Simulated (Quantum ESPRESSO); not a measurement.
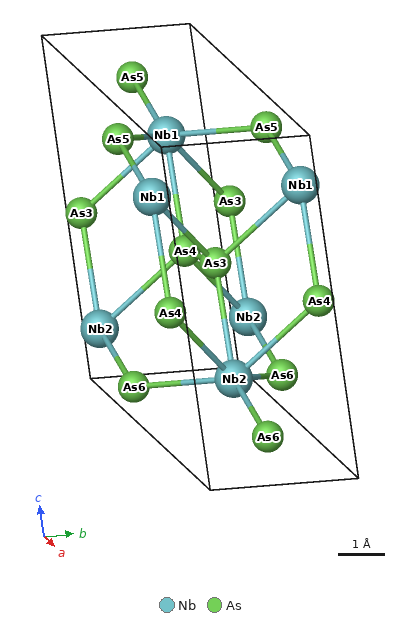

The structure (ball-and-stick view of the cell 2 times as large as that of the calculation, set on its symmetry axes, seen slightly off an axis; atoms are numbered from 1 in the order of the input). An atom can appear more than once, as a periodic image.

## Band-structure run, with input and output: NbAs2 (part 1 of 3)

System: NbAs2 (C2/m, 6 atoms in the cell).
Method: Kohn-Sham DFT of a periodic cell, r2SCAN, SG15 PBE 1.2, no spin polarisation (Quantum ESPRESSO 7.5).

The structure derives from an entry of the Crystallography Open Database.

Input file:
```
&CONTROL
  calculation = 'scf'
  prefix = 'pwscf'
  outdir = './tmp'
  pseudo_dir = './pseudo'
  tprnfor = .true.
  tstress = .true.
  disk_io = 'low'
/
&SYSTEM
  ibrav = 0
  celldm(1) = 8
  nat = 6
  ntyp = 2
  ecutwfc = 70
  nbnd = 32
  input_dft = 'r2scan'
  occupations = 'smearing'
  smearing = 'fd'
  degauss = 0.00367493
  nosym = .true.
/
&ELECTRONS
  conv_thr = 1d-08
  electron_maxstep = 120
  mixing_beta = 0.5
/
ATOMIC_SPECIES
Nb    92.9064 Nb_ONCV_PBE-1.2.upf
As    74.9216 As_ONCV_PBE-1.2.upf
CELL_PARAMETERS alat
  1.1064346459684  -0.4010943699518   0.0000000000000
  1.1064346459684   0.4010943699518   0.0000000000000
 -0.9049260398664   0.0000000000000   1.6046750360829
ATOMIC_POSITIONS crystal
Nb     0.8426000000    0.8426000000    0.8035000000
Nb     0.1574000000    0.1574000000    0.1965000000
As     0.1400000000    0.1400000000    0.5280000000
As     0.8600000000    0.8600000000    0.4720000000
As     0.5941000000    0.5941000000    0.8916000000
As     0.4059000000    0.4059000000    0.1084000000
K_POINTS automatic
6 6 3 0 0 0
```

File bands.in:
```
&CONTROL
  calculation = 'bands'
  prefix = 'pwscf'
  outdir = './tmp'
  pseudo_dir = './pseudo'
  disk_io = 'low'
  verbosity = 'high'
/
&SYSTEM
  ibrav = 0
  celldm(1) = 8
  nat = 6
  ntyp = 2
  ecutwfc = 70
  nbnd = 32
  input_dft = 'r2scan'
  occupations = 'smearing'
  smearing = 'fd'
  degauss = 0.00367493
  nosym = .true.
/
&ELECTRONS
  conv_thr = 1d-08
  electron_maxstep = 120
  mixing_beta = 0.5
  diago_full_acc = .true.
  startingwfc = 'random'
/
ATOMIC_SPECIES
Nb    92.9064 Nb_ONCV_PBE-1.2.upf
As    74.9216 As_ONCV_PBE-1.2.upf
CELL_PARAMETERS alat
  1.1064346459684  -0.4010943699518   0.0000000000000
  1.1064346459684   0.4010943699518   0.0000000000000
 -0.9049260398664   0.0000000000000   1.6046750360829
ATOMIC_POSITIONS crystal
Nb     0.8426000000    0.8426000000    0.8035000000
Nb     0.1574000000    0.1574000000    0.1965000000
As     0.1400000000    0.1400000000    0.5280000000
As     0.8600000000    0.8600000000    0.4720000000
As     0.5941000000    0.5941000000    0.8916000000
As     0.4059000000    0.4059000000    0.1084000000
K_POINTS crystal
60
 0.5000000000  0.5000000000 -0.5000000000 1
 0.4166666667  0.4166666667 -0.4166666667 1
 0.3333333333  0.3333333333 -0.3333333333 1
 0.2500000000  0.2500000000 -0.2500000000 1
 0.1666666667  0.1666666667 -0.1666666667 1
 0.0833333333  0.0833333333 -0.0833333333 1
 0.0000000000  0.0000000000  0.0000000000 1
 0.0000000000  0.0000000000  0.1250000000 1
 0.0000000000  0.0000000000  0.2500000000 1
 0.0000000000  0.0000000000  0.3750000000 1
 0.0000000000  0.0000000000  0.5000000000 1
 0.5000000000  0.5000000000  0.0000000000 1
 0.4285714286  0.4285714286  0.0000000000 1
 0.3571428571  0.3571428571  0.0000000000 1
 0.2857142857  0.2857142857  0.0000000000 1
 0.2142857143  0.2142857143  0.0000000000 1
 0.1428571429  0.1428571429  0.0000000000 1
 0.0714285714  0.0714285714  0.0000000000 1
 0.0000000000  0.0000000000  0.0000000000 1
 0.0000000000 -0.0555555556  0.0000000000 1
 0.0000000000 -0.1111111111  0.0000000000 1
 0.0000000000 -0.1666666667  0.0000000000 1
 0.0000000000 -0.2222222222  0.0000000000 1
 0.0000000000 -0.2777777778  0.0000000000 1
 0.0000000000 -0.3333333333  0.0000000000 1
 0.0000000000 -0.3888888889  0.0000000000 1
 0.0000000000 -0.4444444444  0.0000000000 1
 0.0000000000 -0.5000000000  0.0000000000 1
 0.5000000000  0.0000000000 -0.5000000000 1
 0.4500000000  0.0000000000 -0.4500000000 1
 0.4000000000  0.0000000000 -0.4000000000 1
 0.3500000000  0.0000000000 -0.3500000000 1
 0.3000000000  0.0000000000 -0.3000000000 1
 0.2500000000  0.0000000000 -0.2500000000 1
 0.2000000000  0.0000000000 -0.2000000000 1
 0.1500000000  0.0000000000 -0.1500000000 1
 0.1000000000  0.0000000000 -0.1000000000 1
 0.0500000000  0.0000000000 -0.0500000000 1
 0.0000000000  0.0000000000  0.0000000000 1
 0.0000000000 -0.0500000000  0.0500000000 1
 0.0000000000 -0.1000000000  0.1000000000 1
 0.0000000000 -0.1500000000  0.1500000000 1
 0.0000000000 -0.2000000000  0.2000000000 1
 0.0000000000 -0.2500000000  0.2500000000 1
 0.0000000000 -0.3000000000  0.3000000000 1
 0.0000000000 -0.3500000000  0.3500000000 1
 0.0000000000 -0.4000000000  0.4000000000 1
 0.0000000000 -0.4500000000  0.4500000000 1
 0.0000000000 -0.5000000000  0.5000000000 1
 0.5000000000  0.0000000000  0.0000000000 1
 0.4500000000  0.0000000000  0.0000000000 1
 0.4000000000  0.0000000000  0.0000000000 1
 0.3500000000  0.0000000000  0.0000000000 1
 0.3000000000  0.0000000000  0.0000000000 1
 0.2500000000  0.0000000000  0.0000000000 1
 0.2000000000  0.0000000000  0.0000000000 1
 0.1500000000  0.0000000000  0.0000000000 1
 0.1000000000  0.0000000000  0.0000000000 1
 0.0500000000  0.0000000000  0.0000000000 1
 0.0000000000  0.0000000000  0.0000000000 1
```

Hardware: 4 threads of Arm Neoverse V2, 24 GiB of memory available, shared host.

Launched with:
```bash
OMP_NUM_THREADS=1 mpirun -n 4 pw.x -nk 2 -in pw.in > pw.out
OMP_NUM_THREADS=1 mpirun -n 4 pw.x -nk 4 -in bands.in > bands.out
```

Output:
```
This program is part of the open-source Quantum ESPRESSO suite
     for quantum simulation of materials; please cite
         "P. Giannozzi et al., J. Phys.:Condens. Matter 21 395502 (2009);
         "P. Giannozzi et al., J. Phys.:Condens. Matter 29 465901 (2017);
         "P. Giannozzi et al., J. Chem. Phys. 152 154105 (2020);
          URL
     in publications or presentations arising from this work. More details at

     IMPORTANT: XC functional enforced from input :
     Exchange-correlation= R2SCAN
                           (   0   0   0   0   0 497 498)
     Any further DFT definition will be discarded
     Please, verify this is what you really want

     K-points division:     npool     =       2
     Subspace diagonalization in iterative solution of the eigenvalue problem:
     a serial algorithm will be used

     --------------------
     sticks:   dense  smooth     PW     G-vecs:    dense   smooth      PW
     Min         633     633    190                28816    28816    4814
     Max         634     634    191                28817    28817    4815
     Sum        1267    1267    381                57633    57633    9629

     Using Slab Decomposition

     bravais-lattice index     =            0
     lattice parameter (alat)  =       8.0000  a.u.
     unit-cell volume          =     729.2214 (a.u.)^3
     number of atoms/cell      =            6
     number of atomic types    =            2
     number of electrons       =        46.00
     number of Kohn-Sham states=           32
     kinetic-energy cutoff     =      70.0000  Ry
     charge density cutoff     =     280.0000  Ry
     scf convergence threshold =      1.0E-08
     mixing beta               =       0.5000
     number of iterations used =            8  plain     mixing
     Exchange-correlation= R2SCAN
                           (   0   0   0   0   0 497 498)

     celldm(1)=   8.000000  celldm(2)=   0.000000  celldm(3)=   0.000000
     celldm(4)=   0.000000  celldm(5)=   0.000000  celldm(6)=   0.000000

     crystal axes: (cart. coord. in units of alat)
               a(1) = (   1.106435  -0.401094   0.000000 )
               a(2) = (   1.106435   0.401094   0.000000 )
               a(3) = (  -0.904926   0.000000   1.604675 )

     reciprocal axes: (cart. coord. in units 2 pi/alat)
               b(1) = (  0.451902 -1.246589  0.254842 )
               b(2) = (  0.451902  1.246589  0.254842 )
               b(3) = ( -0.000000  0.000000  0.623179 )

     PseudoPot. # 1 for Nb read from file:
     Nb_ONCV_PBE-1.2.upf
     Pseudo is Norm-conserving, Zval = 13.0
     Generated using ONCVPSP code by D. R. Hamann
     Using radial grid of  602 points,  6 beta functions with:
                l(1) =   0
                l(2) =   0
                l(3) =   1
                l(4) =   1
                l(5) =   2
                l(6) =   2

     PseudoPot. # 2 for As read from file:
     As_ONCV_PBE-1.2.upf
     Pseudo is Norm-conserving, Zval =  5.0
     Generated using ONCVPSP code by D. R. Hamann
     Using radial grid of  602 points,  6 beta functions with:
                l(1) =   0
                l(2) =   0
                l(3) =   1
                l(4) =   1
                l(5) =   2
                l(6) =   2

     atomic species   valence    mass     pseudopotential
     Nb               13.00    92.90640     Nb( 1.00)
     As                5.00    74.92160     As( 1.00)

     No symmetry found

   Cartesian axes

     site n.     atom                  positions (alat units)
         1        Nb     tau(   1) = (   1.1374556  -0.0000000   1.2893564  )
         2        Nb     tau(   2) = (   0.1704877  -0.0000000   0.3153186  )
         3        As     tau(   3) = (  -0.1679992  -0.0000000   0.8472684  )
         4        As     tau(   4) = (   1.4759425   0.0000000   0.7574066  )
         5        As     tau(   5) = (   0.5078336  -0.0000000   1.4307283  )
         6        As     tau(   6) = (   0.8001097  -0.0000000   0.1739468  )

     number of k points=    56  Fermi-Dirac smearing, width (Ry)=  0.0037
                       cart. coord. in units 2pi/alat
        k(    1) = (   0.0000000   0.0000000   0.0000000), wk =   0.0185185
        k(    2) = (   0.0000000   0.0000000   0.2077264), wk =   0.0370370
        k(    3) = (   0.0753170   0.2077649   0.0424736), wk =   0.0370370
        k(    4) = (   0.0753170   0.2077649   0.2502000), wk =   0.0370370
        k(    5) = (   0.0753170   0.2077649  -0.1652528), wk =   0.0370370
        k(    6) = (   0.1506340   0.4155298   0.0849472), wk =   0.0370370
        k(    7) = (   0.1506340   0.4155298   0.2926736), wk =   0.0370370
        k(    8) = (   0.1506340   0.4155298  -0.1227792), wk =   0.0370370
        k(    9) = (  -0.2259510  -0.6232947  -0.1274208), wk =   0.0185185
        k(   10) = (  -0.2259510  -0.6232947   0.0803056), wk =   0.0370370
        k(   11) = (   0.0753170  -0.2077649   0.0424736), wk =   0.0370370
        k(   12) = (   0.0753170  -0.2077649   0.2502000), wk =   0.0370370
        k(   13) = (   0.0753170  -0.2077649  -0.1652528), wk =   0.0370370
        k(   14) = (   0.1506340   0.0000000   0.0849472), wk =   0.0370370
        k(   15) = (   0.1506340   0.0000000   0.2926736), wk =   0.0370370
        k(   16) = (   0.1506340   0.0000000  -0.1227792), wk =   0.0370370
        k(   17) = (   0.2259510   0.2077649   0.1274208), wk =   0.0370370
        k(   18) = (   0.2259510   0.2077649   0.3351471), wk =   0.0370370
        k(   19) = (   0.2259510   0.2077649  -0.0803056), wk =   0.0370370
        k(   20) = (  -0.1506340  -0.8310596  -0.0849472), wk =   0.0370370
        k(   21) = (  -0.1506340  -0.8310596   0.1227792), wk =   0.0370370
        k(   22) = (  -0.1506340  -0.8310596  -0.2926736), wk =   0.0370370
        k(   23) = (  -0.0753170  -0.6232947  -0.0424736), wk =   0.0370370
        k(   24) = (  -0.0753170  -0.6232947   0.1652528), wk =   0.0370370
        k(   25) = (  -0.0753170  -0.6232947  -0.2502000), wk =   0.0370370
        k(   26) = (   0.0000000  -0.4155298   0.0000000), wk =   0.0370370
        k(   27) = (   0.0000000  -0.4155298   0.2077264), wk =   0.0370370
        k(   28) = (   0.0000000  -0.4155298  -0.2077264), wk =   0.0370370
        k(   29) = (   0.1506340  -0.4155298   0.0849472), wk =   0.0370370
        k(   30) = (   0.1506340  -0.4155298   0.2926736), wk =   0.0370370
        k(   31) = (   0.1506340  -0.4155298  -0.1227792), wk =   0.0370370
        k(   32) = (   0.2259510  -0.2077649   0.1274208), wk =   0.0370370
        k(   33) = (   0.2259510  -0.2077649   0.3351471), wk =   0.0370370
        k(   34) = (   0.2259510  -0.2077649  -0.0803056), wk =   0.0370370
        k(   35) = (   0.3012680   0.0000000   0.1698944), wk =   0.0370370
        k(   36) = (   0.3012680   0.0000000   0.3776207), wk =   0.0370370
        k(   37) = (   0.3012680   0.0000000  -0.0378320), wk =   0.0370370
        k(   38) = (  -0.0753170  -1.0388245  -0.0424736), wk =   0.0370370
        k(   39) = (  -0.0753170  -1.0388245   0.1652528), wk =   0.0370370
        k(   40) = (  -0.0753170  -1.0388245  -0.2502000), wk =   0.0370370
        k(   41) = (  -0.0000000  -0.8310596  -0.0000000), wk =   0.0370370
        k(   42) = (  -0.0000000  -0.8310596   0.2077264), wk =   0.0370370
        k(   43) = (  -0.0000000  -0.8310596  -0.2077264), wk =   0.0370370
        k(   44) = (   0.0753170  -0.6232947   0.0424736), wk =   0.0370370
        k(   45) = (   0.0753170  -0.6232947   0.2502000), wk =   0.0370370
        k(   46) = (   0.0753170  -0.6232947  -0.1652528), wk =   0.0370370
        k(   47) = (  -0.2259510   0.6232947  -0.1274208), wk =   0.0185185
        k(   48) = (  -0.2259510   0.6232947   0.0803056), wk =   0.0370370
        k(   49) = (  -0.1506340   0.8310596  -0.0849472), wk =   0.0370370
        k(   50) = (  -0.1506340   0.8310596   0.1227792), wk =   0.0370370
        k(   51) = (  -0.1506340   0.8310596  -0.2926736), wk =   0.0370370
        k(   52) = (  -0.0753170   1.0388245  -0.0424736), wk =   0.0370370
        k(   53) = (  -0.0753170   1.0388245   0.1652528), wk =   0.0370370
        k(   54) = (  -0.0753170   1.0388245  -0.2502000), wk =   0.0370370
        k(   55) = (  -0.4519020   0.0000000  -0.2548415), wk =   0.0185185
        k(   56) = (  -0.4519020   0.0000000  -0.0471152), wk =   0.0370370

     Dense  grid:    57633 G-vectors     FFT dimensions: (  54,  54,  80)

     WARNING: libxc functional with ID  497 depends
      on external parameters: check the user_guide of
      QE if you need to modify them or to check their
      default values.

     WARNING: libxc functional with ID  498 depends
      on external parameters: check the user_guide of
      QE if you need to modify them or to check their
      default values.

     Initial potential from superposition of free atoms

     starting charge      45.6412, renormalised to      46.0000
     Starting wfcs are random

     Self-consistent Calculation

     iteration #  1     ecut=    70.00 Ry     beta= 0.50
     Davidson diagonalization with overlap
     ethr =  1.00E-02,  avg # of iterations =  9.8

     total energy              =    -279.13847120 Ry
     estimated scf accuracy    <      13.19437609 Ry

     iteration #  2     ecut=    70.00 Ry     beta= 0.50
     Davidson diagonalization with overlap
     ethr =  1.00E-02,  avg # of iterations =  1.0

     total energy              =    -279.26676307 Ry
     estimated scf accuracy    <       3.18037019 Ry

     iteration #  3     ecut=    70.00 Ry     beta= 0.50
     Davidson diagonalization with overlap
     ethr =  6.91E-03,  avg # of iterations =  1.0

     total energy              =    -279.25492835 Ry
     estimated scf accuracy    <       0.18538765 Ry

     iteration #  4     ecut=    70.00 Ry     beta= 0.50
     Davidson diagonalization with overlap
     ethr =  4.03E-04,  avg # of iterations =  3.4

     total energy              =    -279.28940060 Ry
     estimated scf accuracy    <       0.02612104 Ry

     iteration #  5     ecut=    70.00 Ry     beta= 0.50
     Davidson diagonalization with overlap
     ethr =  5.68E-05,  avg # of iterations =  6.6

     total energy              =    -279.29329716 Ry
     estimated scf accuracy    <       0.01727521 Ry

     iteration #  6     ecut=    70.00 Ry     beta= 0.50
     Davidson diagonalization with overlap
     ethr =  3.76E-05,  avg # of iterations =  1.2

     total energy              =    -279.29425938 Ry
     estimated scf accuracy    <       0.00385063 Ry

     iteration #  7     ecut=    70.00 Ry     beta= 0.50
     Davidson diagonalization with overlap
     ethr =  8.37E-06,  avg # of iterations =  2.5

     total energy              =    -279.29467661 Ry
     estimated scf accuracy    <       0.00038774 Ry

     iteration #  8     ecut=    70.00 Ry     beta= 0.50
     Davidson diagonalization with overlap
     ethr =  8.43E-07,  avg # of iterations =  3.8

     total energy              =    -279.29471161 Ry
     estimated scf accuracy    <       0.00001788 Ry

     iteration #  9     ecut=    70.00 Ry     beta= 0.50
     Davidson diagonalization with overlap
     ethr =  3.89E-08,  avg # of iterations =  2.1

     total energy              =    -279.29471459 Ry
     estimated scf accuracy    <       0.00000268 Ry

     iteration # 10     ecut=    70.00 Ry     beta= 0.50
     Davidson diagonalization with overlap
     ethr =  5.83E-09,  avg # of iterations =  2.1

     total energy              =    -279.29471498 Ry
     estimated scf accuracy    <       0.00000011 Ry

     iteration # 11     ecut=    70.00 Ry     beta= 0.50
     Davidson diagonalization with overlap
     ethr =  2.31E-10,  avg # of iterations =  4.3

     total energy              =    -279.29471503 Ry
     estimated scf accuracy    <       0.00000003 Ry

     iteration # 12     ecut=    70.00 Ry     beta= 0.50
     Davidson diagonalization with overlap
     ethr =  5.95E-11,  avg # of iterations =  2.0

     End of self-consistent calculation

          k = 0.0000 0.0000 0.0000 (  7259 PWs)   bands (ev):

   -45.0035 -44.9730 -20.3689 -20.2502 -20.2159 -20.1302 -20.0983 -20.0354
    -2.3801  -0.3820   1.4440   3.1205   5.9131   6.8497   7.2955   9.3448
    10.1229  10.1613  10.3106  10.3274  10.9907  11.2269  11.9205  13.0435
    13.5258  14.1562  15.1449  15.3127  15.8944  16.0366  17.0099  17.5284

          k = 0.0000 0.0000 0.2077 (  7243 PWs)   bands (ev):

   -45.0031 -44.9734 -20.3567 -20.2562 -20.2147 -20.1315 -20.0970 -20.0434
    -2.1018  -0.9681   1.6930   3.1325   6.2357   7.0891   7.4637   8.9913
     9.6254   9.9708  10.3439  10.4290  11.0860  11.4109  11.4514  12.8088
    14.0413  14.0594  14.9018  15.0434  15.7278  16.1063  17.1329  17.3208

          k = 0.0753 0.2078 0.0425 (  7233 PWs)   bands (ev):

   -44.9995 -44.9695 -20.3562 -20.2468 -20.2088 -20.1891 -20.1516 -20.0297
    -1.9877  -0.2198   1.6017   2.9153   6.4105   6.7078   7.8614   8.7453
     9.2143   9.7925   9.9238  10.2346  10.5863  10.7563  11.6953  13.2934
    13.4109  14.1875  14.6142  15.2173  15.7920  16.3077  16.7461  17.3027

          k = 0.0753 0.2078 0.2502 (  7233 PWs)   bands (ev):

   -44.9991 -44.9699 -20.3440 -20.2532 -20.2074 -20.1901 -20.1504 -20.0376
    -1.6856  -0.7888   1.8218   2.9240   6.5606   7.0393   7.7417   8.8434
     9.0411   9.8172   9.8571  10.1714  10.5203  11.0746  11.2540  12.6028
    13.6103  14.4602  14.6984  15.2325  15.5740  15.9123  16.9126  17.2885

          k = 0.0753 0.2078-0.1653 (  7222 PWs)   bands (ev):

   -44.9993 -44.9697 -20.3502 -20.2497 -20.2085 -20.1896 -20.1510 -20.0335
    -1.8324  -0.5456   1.7241   2.9382   6.5285   6.8118   7.9857   8.8295
     9.1332   9.5612   9.8845  10.1671  10.8126  10.9485  11.1893  12.8407
    13.2316  14.5494  14.7618  15.4992  15.6246  16.1835  16.6693  17.2580

          k = 0.1506 0.4155 0.0849 (  7217 PWs)   bands (ev):

   -44.9916 -44.9624 -20.3308 -20.3050 -20.2570 -20.2393 -20.1948 -20.0183
    -0.9703   0.2439   1.7513   2.4365   6.9391   7.0738   7.1847   7.8104
     8.1218   9.4061   9.6467  10.1468  10.2884  10.3781  11.0132  13.4817
    13.7799  14.3627  14.6147  15.0867  15.6005  16.1365  16.8233  17.2715

          k = 0.1506 0.4155 0.2927 (  7203 PWs)   bands (ev):

   -44.9914 -44.9626 -20.3274 -20.3027 -20.2584 -20.2405 -20.1943 -20.0222
    -0.8137  -0.0112   1.8468   2.4364   6.5433   6.8461   7.3915   8.1902
     8.3869   9.2445   9.6467  10.2762  10.4410  10.6847  10.9249  13.0533
    13.5720  14.0706  14.4007  15.4858  15.6872  15.9777  16.6348  16.9728

          k = 0.1506 0.4155-0.1228 (  7193 PWs)   bands (ev):

   -44.9916 -44.9624 -20.3308 -20.3056 -20.2569 -20.2387 -20.1949 -20.0182
    -0.9154   0.1289   1.8093   2.4530   6.4717   6.7449   7.6855   8.3613
     8.5258   9.2324   9.4550   9.7947  10.3820  10.5443  10.9965  12.9941
    13.4260  14.4205  14.6746  15.2621  15.7005  16.2786  16.8614  17.0940

          k =-0.2260-0.6233-0.1274 (  7186 PWs)   bands (ev):

   -44.9876 -44.9588 -20.3625 -20.3177 -20.3084 -20.2355 -20.1882 -20.0126
    -0.1498   0.6043   1.6279   1.9708   6.5777   6.6342   7.3086   7.4676
     8.4877   8.7779   9.5421   9.8268  10.1935  10.6456  11.0590  13.7708
    14.3060  14.5659  14.8930  15.1381  15.4137  15.6485  16.0078  17.4648

          k =-0.2260-0.6233 0.0803 (  7186 PWs)   bands (ev):
```
